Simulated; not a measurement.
**Formation energy and levels of the hydrogen interstitial H_i (bond centre, by P) in BP (F-43m)**

Charge states of H_i (bond centre, by P) in BP (F-43m), set against the band edges. Model: a cell of 54 host atoms with 1 H put in.

Calculated with an electronic-structure code; place-levels on r2SCAN runs: charge-transition levels and formation energies with image-charge correction and potential alignment at the atomic sites.

## 1. Set-up

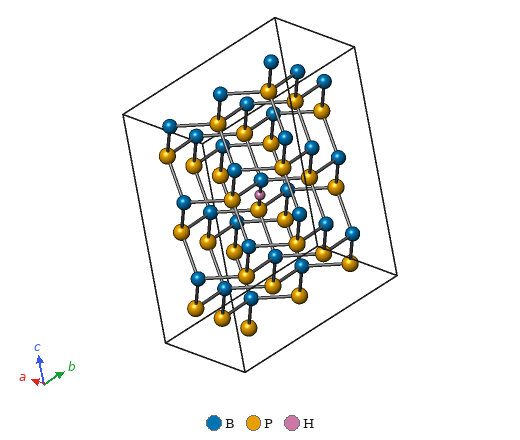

The cell as given, slightly off an axis (boron blue, phosphorus orange, hydrogen pink).

The cell holds 55 atoms: 27 B, 27 P and 1 H. Cell: a = 9.623 Å, b = 9.623 Å, c = 9.623 Å, α = 60.0°, β = 60.0°, γ = 60.0°. It derives from BP (space group F-43m). Nearest the centre at fractional (0.292, 0.625, 0.625): H55 at 0.00 Å, B35 at 0.98 Å, P10 at 0.98 Å, P28 at 2.47 Å, P16 at 2.47 Å, P12 at 2.47 Å, B29 at 2.47 Å, B33 at 2.47 Å.

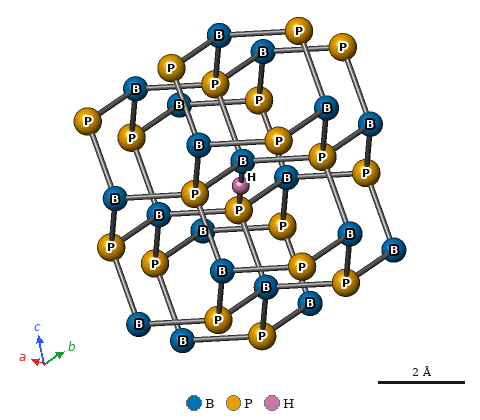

The atoms within 5 Å of the centre.

Structure file:

```xyz
55
Lattice="0.0000 6.8048 6.8048 6.8048 0.0000 6.8048 6.8048 6.8048 0.0000" Properties=species:S:1:pos:R:3 pbc="T T T"
B     0.0000    0.0000    0.0000
P     3.4024    3.4024    3.4024
B     2.2683    2.2683    0.0000
P     5.6707    5.6707    3.4024
B     4.5365    4.5365    0.0000
P     7.9389    7.9389    3.4024
B     2.2683    0.0000    2.2683
P     5.6707    3.4024    5.6707
B     4.5365    2.2683    2.2683
P     7.9389    5.6707    5.6707
B     6.8048    4.5365    2.2683
P    10.2072    7.9389    5.6707
B     4.5365    0.0000    4.5365
P     7.9389    3.4024    7.9389
B     6.8048    2.2683    4.5365
P    10.2072    5.6707    7.9389
B     9.0731    4.5365    4.5365
P    12.4755    7.9389    7.9389
B     0.0000    2.2683    2.2683
P     3.4024    5.6707    5.6707
B     2.2683    4.5365    2.2683
P     5.6707    7.9389    5.6707
B     4.5365    6.8048    2.2683
P     7.9389   10.2072    5.6707
B     2.2683    2.2683    4.5365
P     5.6707    5.6707    7.9389
B     4.5365    4.5365    4.5365
P     7.9389    7.9389    7.9389
B     6.8048    6.8048    4.5365
P    10.2072   10.2072    7.9389
B     4.5365    2.2683    6.8048
P     7.9389    5.6707   10.2072
B     6.8048    4.5365    6.8048
P    10.2072    7.9389   10.2072
B     9.0731    6.8048    6.8048
P    12.4755   10.2072   10.2072
B     0.0000    4.5365    4.5365
P     3.4024    7.9389    7.9389
B     2.2683    6.8048    4.5365
P     5.6707   10.2072    7.9389
B     4.5365    9.0731    4.5365
P     7.9389   12.4755    7.9389
B     2.2683    4.5365    6.8048
P     5.6707    7.9389   10.2072
B     4.5365    6.8048    6.8048
P     7.9389   10.2072   10.2072
B     6.8048    9.0731    6.8048
P    10.2072   12.4755   10.2072
B     4.5365    4.5365    9.0731
P     7.9389    7.9389   12.4755
B     6.8048    6.8048    9.0731
P    10.2072   10.2072   12.4755
B     9.0731    9.0731    9.0731
P    12.4755   12.4755   12.4755
H     8.5060    6.2377    6.2377
```

Screening for the image-charge correction: ε∞ = 9.31, ε0 = 9.42, computed on the host (DFPT, PBEsol, on the r2SCAN cell), and a cell off the functional's own equilibrium shifts the ionic part.

The cell's shortest repeat is 9.6 Å.

## 2. Charge states

A transition level is the Fermi level at which two charge states cost the same, so each charge needs its own total energy, at its own relaxed structure.

Each atom starts 0.05 Å or so off its site in a random direction: a symmetric start keeps its symmetry, and would miss off-centre moves and Jahn–Teller distortions. Forces are taken on a 2×2×2 shifted mesh. The cell holds 1 electron more than the neutral one, with a uniform background that keeps it neutral on the whole.

The sampling was tested on the host first: at the k-points planned (1x1x1 shifted 0.25 0.25 0.25) its energy lies 0.152 eV an atom from the dense-mesh value, so the final energies take a denser sampling.

One of the inputs; charge, spin and start change from state to state.

qm1.relax/input.yaml

```yaml
crystal:
  lattice:
    - [0.0, 2.26826757, 2.26826757]
    - [2.26826757, 0.0, 2.26826757]
    - [2.26826757, 2.26826757, 0.0]
  atoms:
    - { symbol: B, position: [0.0, 0.0, 0.0] }
    - { symbol: P, position: [0.75, 0.75, 0.75] }
  supercell: [3, 3, 3]
  defects: [{ interstitial: { symbol: H, position: [0.291667, 0.625, 0.625] } }]
total_charge: -1
basis:
  ecutwfc: 500
  xc_grid: 2
hamiltonian:
  xc: r2scan
kpoints:
  mp_grid: { grid: [2, 2, 2], shift: [0.5, 0.5, 0.5] }
scf:
  occupations: { method: fixed }
  max_iter: 60
output:
  forces: true
  charged_corrections: { epsilon: 9.31, static_epsilon: 9.42 }
relax:
  f_tol: 0.02
  max_steps: 80
  random_displacement: { amplitude: 0.05, seed: 5827 }
checkpoint:
  write: "../qm1.relax.run"
  compress: false
  write_wavefunctions: true
  write_every: 100000
```

The run is started by

```console
$ dft run input.yaml --threads 4 --pin off --max-ram 7536MiB --backend cpu --events-out ev --progress --plain --runs-dir out
```

The run of this state that the levels use, under r2SCAN:

qm1.point/input.yaml

```yaml
crystal:
  checkpoint: "../qm1.relax.run"
  host: checkpoint
total_charge: -1
basis:
  ecutwfc: 500
  xc_grid: 2
hamiltonian:
  xc: r2scan
kpoints:
  mp_grid: { grid: [2, 2, 2], shift: [0.5, 0.5, 0.5] }
scf:
  occupations: { method: fixed }
  max_iter: 60
output:
  forces: true
  eigenvalues: true
  charged_corrections:
    epsilon: 9.31
    static_epsilon: 9.42
    defect_position: [0.291667, 0.625, 0.625]
  eigenstates: { localisation: true }
  populations: true
  band_densities: [{ bands: [v1, v1] }, { bands: [c1, c1] }]
  write_density: true
  write_potential: true
  volumetric_format: npy
  elf: true
checkpoint:
  read: "../qm1.relax.run"
  write: "../qm1.point.run"
  compress: false
  write_wavefunctions: false
  write_every: 100000
```

Relaxations under r2SCAN at a 2×2×2 shifted mesh; times on 4 threads of Arm Neoverse V1, shared host:

```csv
charge,moment (μB),occupations,outcome,steps,largest displacement against the far atoms (Å),time
−1,0,fixed,converged,9,0.67,3.5 min
0,1,fixed,converged,9,0.49,9.1 min
+1,0,fixed,converged,16,0.55,5.4 min
−1,2,fixed,converged,9,0.47,9.1 min
```

Single points under r2SCAN at a 2×2×2 shifted mesh; times on 4 threads of Arm Neoverse V1, shared host:

```
charge  moment (μB)  occupations    outcome  time
    −1            0        fixed  converged  39 s
     0            1        fixed  converged  57 s
    +1            0        fixed  converged  27 s
    −1            2        fixed  converged  56 s
```

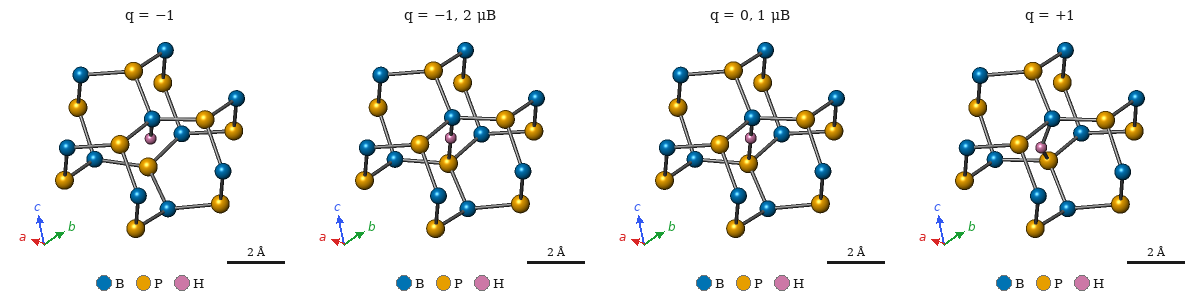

The structures near the centre after relaxation with r2SCAN, by charge.

Distances (Å) from H55 to the nearest atoms after relaxation with r2SCAN:

```
charge  moment (μB)      1.      2.      3.      4.      5.      6.
    −1            0  B 1.19  P 1.71  P 2.47  P 2.47  P 2.47  B 2.58
    −1            2  B 1.23  P 1.55  P 2.45  P 2.45  P 2.46  B 2.60
     0            1  B 1.22  P 1.55  P 2.46  P 2.46  P 2.46  B 2.59
    +1            0  B 1.28  P 1.48  P 2.12  B 2.45  B 2.47  P 2.69
```

## 3. Placing the levels, r2SCAN

A charged cell interacts with its images and the background, and its potential has another zero than the host's. place-levels removes the first by a point-charge model, screened by the static dielectric constant since the ions have relaxed around the charge, and the second by comparing potentials at atoms far from the defect.

The host is a run of the defect-free crystal in the same cutoffs, grids and k-points, so that basis and sampling errors cancel in part in the differences. The host is run in a cell of 2 atoms on a matching mesh. Its band edges are searched through the zone by a band path, so the gap is smaller than, or equal to, that on the mesh. Chemical potentials are energies per atom of H (H2 molecule), run with the same functional and cutoff.

levels.point.yaml

```yaml
host:
  run: host.point.run
states: [qm1.point.run, q0_M1.point.run, qp1.point.run, qm1_M2.point.run]
geometry_from:
  qm1.point.run: qm1.relax.run
  q0_M1.point.run: q0_M1.relax.run
  qp1.point.run: qp1.relax.run
  qm1_M2.point.run: qm1_M2.relax.run
  host.point.run: host.relax.run
chemical_potentials:
  H:
    energy: -15.945667
    dataset: "<sha256 of the dataset>"
epsilon: 9.31
static_epsilon: 9.42
vertical:
  - { from: qm1.point.run, to: qm1.point_neutral.run }
  - { from: qp1.point.run, to: qp1.point_neutral.run }
  - { from: qm1_M2.point.run, to: qm1_M2.point_neutral.run }
```

The run is started by

```console
$ dft place-levels levels.point.yaml -- --threads 4 --pin off --max-ram 7536MiB
```

Numbers of over 12 decimals in the logs are rounded to 6 here.

The log of the run:

```text
[... repeated set-up lines and file paths are left out, and long positions are rounded to six places ...]
(+1/0) 0.706 eV above the valence edge, 0.702 eV under the conduction edge
(0/-1) 1.529 eV above the valence edge, in the conduction band
formation energy of charge +1: +2.077 eV with the Fermi level at the valence edge
formation energy of charge 0: +2.783 eV with the Fermi level at the valence edge
formation energy of charge -1: +4.312 eV with the Fermi level at the valence edge
vertical -1 to 0: no energy, since no alignment is typed
  the change from vertical[0].from (qm1.point.run) to vertical[0].to (qm1.point_neutral.run): by its potential at epsilon 9.31 it stands at 0.243 0.577 0.577, with an rms radius of about 2.4 Å (1.4 1.4 1.4 Å across the planes of the cell's vectors); [...]
vertical +1 to 0: no energy, since no alignment is typed
  the change from vertical[1].from (qp1.point.run) to vertical[1].to (qp1.point_neutral.run): by its potential at epsilon 9.31 it stands at 0.274 0.605 0.603, with an rms radius of about 2.1 Å (1.4 1.1 1.1 Å across the planes of the cell's vectors); [...]
vertical -1 to 0: no energy, since no alignment is typed
  the change from vertical[2].from (qm1_M2.point.run) to vertical[2].to (qm1_M2.point_neutral.run): by its potential at epsilon 9.31 it stands at 0.289 0.625 0.623, with an rms radius of about 5.0 Å (2.9 2.9 2.9 Å across the planes of the cell's vectors); [...]
  edges by r2scan, gap 1.408 eV; the host is sampled to repeats of 19.25 Å
  the defect's cells are sampled to repeats of 19.25 Å, like sampling
  charge +1: -24773.6796 eV with its correction of +0.284 eV, at epsilon 9.42, aligned at sites: +0.0266 eV, mean over 16 atomic sites at or beyond 4.81 Å from the defect at [0.2917, 0.6250, 0.6250], with +0.000000 for the charge's moments and without [...]
  charge 0: +0.000 eV for its dipole among its images, +0.000 omitted
  charge -1: -24752.9451 eV with its correction of +0.221 eV, at epsilon 9.42, aligned at sites: +0.0365 eV, mean over 16 atomic sites at or beyond 4.81 Å from the defect at [0.2917, 0.6250, 0.6250], with +0.012440 for the charge's moments and without [...]
  charge -1: states[3] (qm1_M2.point.run) stands 0.384 eV higher, with a moment of 2.00 μB against 0.00
  of states[1] (q0_M1.point.run): stability_check_not_made
  of states[3] (qm1_M2.point.run): it parts from the run at its places by a charge that spreads by about 2.9 Å along one vector (1.4 Å or more is wide), by its potential at epsilon 9.31, taken for that of held ions (one typed too small widens it), where the [...]
  of vertical[0].to (qm1.point_neutral.run): stability_check_not_made
  of vertical[1].to (qp1.point_neutral.run): stability_check_not_made
  of vertical[2].from (qm1_M2.point.run): its moments are held at its close (magnetization.spin_locking), by a field of 0.183 eV a Bohr magneton, and its energy and levels are of the state that this holds: a run that lets them go can end lower; [...]
  of vertical[2].to (qm1_M2.point_neutral.run): stability_check_not_made
```

Elapsed: 0.47 s, on 4 threads of Arm Neoverse V1, shared host.

Levels between the charges placed, in eV above the valence top:

|  | gap (eV) | (+1/0) | (0/−1) |
| --- | --- | --- | --- |
| r2SCAN | 1.41 | 0.71 | 1.53 |

Corrections by state:

```
charge  moment (μB)  image terms and alignment (eV)  band filling (eV)  ε used  over the lowest of its charge, as the program ranks them, band filling apart (eV)
    +1          0.0                           0.284                  -    9.42                                                                              0.000
     0          1.0                           0.000                  -       -                                                                              0.000
    −1          0.0                           0.221                  -    9.42                                                                              0.000
    −1          2.0                           0.170                  -    9.42                                                                              0.384
```

The charged structures listed were also run neutral, and place-levels reads from each pair, by the potential or the spins, how wide the charge is by which they differ; that can be the carrier of either run.

```csv
charge,rms radius (Å),spread where it is widest against the cell (Å),wide from (Å),reading
+1,2.1,1.36,1.36,narrow
−1,2.4,1.36,1.36,narrow
```

The neutral runs of these pairs need not share the spin of the lowest neutral state, and very wide values only mean spread over the cell.

From the program's caveats on the states, each cut to its opening words:

- charge 0 (1 μB), −1 (2 μB): flagged: stability check not made
- charge −1 (2 μB): it parts from the run at its places by a charge that spreads by about 2.9 Å along one vector (1.4 Å or more is wide), by its potential at epsilon 9.31, taken [...]
- charge −1 (2 μB): its moments are held at its close (magnetization.spin_locking), by a field of 0.183 eV a Bohr magneton, and its energy and levels are of the state that this [...]

The host's formation energy from the elements is -0.485 eV per atom; it sets how far the chemical potentials can move.

Limit set by the element alone; other compounds of these elements are not counted. Chemical potentials from the elements' reference states: B 0.00 eV, P -0.97 eV, H 0.00 eV. Formation energy by charge state (B-rich; gap 1.41 eV):

```
charge  at valence top (eV)  at conduction bottom (eV)  correction included (eV)
    +1                 2.08                       3.49                      0.28
     0                 2.78                       2.78                      0.00
    −1                 4.31                       2.90                      0.22
```

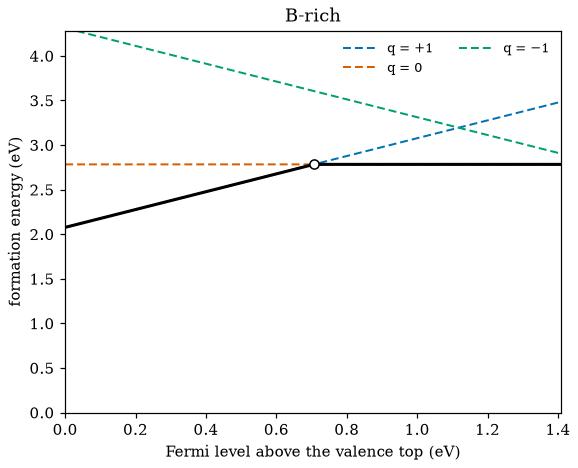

Formation energy against Fermi level; the thick line follows the lowest charge state and circles mark the transition levels.

Limit set by the element alone; other compounds of these elements are not counted. Chemical potentials from the elements' reference states: P 0.00 eV, B -0.97 eV, H 0.00 eV. Formation energy by charge state (P-rich; gap 1.41 eV):

| charge | at valence top (eV) | at conduction bottom (eV) | correction included (eV) |
| --- | --- | --- | --- |
| +1 | 2.08 | 3.49 | 0.28 |
| 0 | 2.78 | 2.78 | 0.00 |
| −1 | 4.31 | 2.90 | 0.22 |

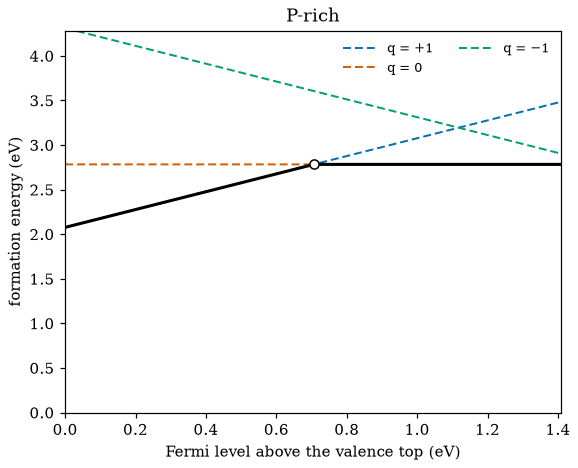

Formation energy against Fermi level; the thick line follows the lowest charge state and circles mark the transition levels.

The charge transition levels (eV, zero at the valence-band top of the host):

```
                         conduction bottom  valence top
H_i (bond centre, by P)               1.41         0.00
```

```csv
,level,energy (eV)
"H_i (bond centre, by P)",(+1/0),0.71
"H_i (bond centre, by P)",(0/−1),1.53
```

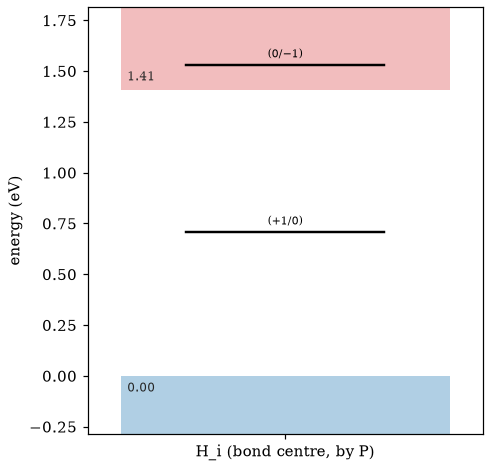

Charge transition levels. Shaded: valence and conduction bands.

## 4. Another choice

A choice is tested by changing it alone.

levels.try0.yaml is levels.point.yaml with these lines changed:

```diff
-epsilon: 9.31
-static_epsilon: 9.42
+epsilon: 500.0
+static_epsilon: 500.0
```

The run is started by

```console
$ dft place-levels levels.try0.yaml -- --threads 4 --pin off --max-ram 7536MiB
```

The log of the run:

```text
(+1/0) 0.870 eV above the valence edge, 0.538 eV under the conduction edge
(0/-1) 1.365 eV above the valence edge, 0.043 eV under the conduction edge
formation energy of charge +1: +1.913 eV with the Fermi level at the valence edge
formation energy of charge 0: +2.783 eV with the Fermi level at the valence edge
formation energy of charge -1: +4.149 eV with the Fermi level at the valence edge
vertical -1 to 0: no energy, since no alignment is typed
vertical +1 to 0: no energy, since no alignment is typed
vertical -1 to 0: no energy, since no alignment is typed
  edges by r2scan, gap 1.408 eV; the host is sampled to repeats of 19.25 Å
[... the lines on each state left out ...]
```

It took 0.46 s on 4 threads of Arm Neoverse V1, shared host.

The change: a very large dielectric constant, which removes the point-charge term and changes the alignment.

Levels in eV above the valence top; the changed ones are not the defect's:

```csv
,gap (eV),(+1/0),(0/−1)
changed,1.41,0.87,1.37
as set up,1.41,0.71,1.53
```

The largest shift is 0.16 eV.

## 5. Outcome

| Property | Result |
| --- | --- |
| gap of the host | 1.41 eV (r2SCAN) |
| level (plus 1/0) | 0.71 eV above the valence top |
| level (0/minus 1) | 1.53 eV above the valence top, past the conduction bottom |
| lowest of the charges placed, just above the valence top (0.02 eV) | +1 |
| lowest of the charges placed, just below the conduction bottom (0.02 eV) | 0 |
| lowest formation energy at mid-gap of the charges run, B-rich | 2.78 eV |
| lowest formation energy at mid-gap of the charges run, P-rich | 2.78 eV |

In words: Of the charges placed (−1, 0 and +1), the lowest changes at 0.71 eV (+1/0) above the valence top, in a gap of 1.41 eV. (0/−1) lies 0.12 eV from a band edge, less than the doubt on such levels. Charges above +1 were not placed, so these runs say nothing of levels that involve them. States placed: +1 at 0 μB; 0 at 1 μB; −1 at 0 μB and 2 μB. Other spin states or structures, where not listed, weren't placed. H is taken at its element; compounds, which aren't counted here, bound the chemical potentials and would shift these formation energies. What this leaves open: r2SCAN makes the gap too small and tends to spread out bound carriers.

[Logs are printed without paths, hosts, clocks, repeated set-up lines and the standing remarks that a program may print on its own settings, such as how far it seeks lower states.]

[Hosts, paths, dates, database ids (printed as entryN), source tags and the programs' standing remarks are cut or masked in the printed files.]

[Where a table of states has a column of steps, it counts the stored structures, which are thinned; the runs took as many ionic steps or more.]

[A defect's name tells the site on which it was built; relaxed atoms can leave that site.]

[For some hosts the program warned that the k-mesh of the response run may be too coarse for force constants and the static dielectric constant; such warnings are not shown here.]
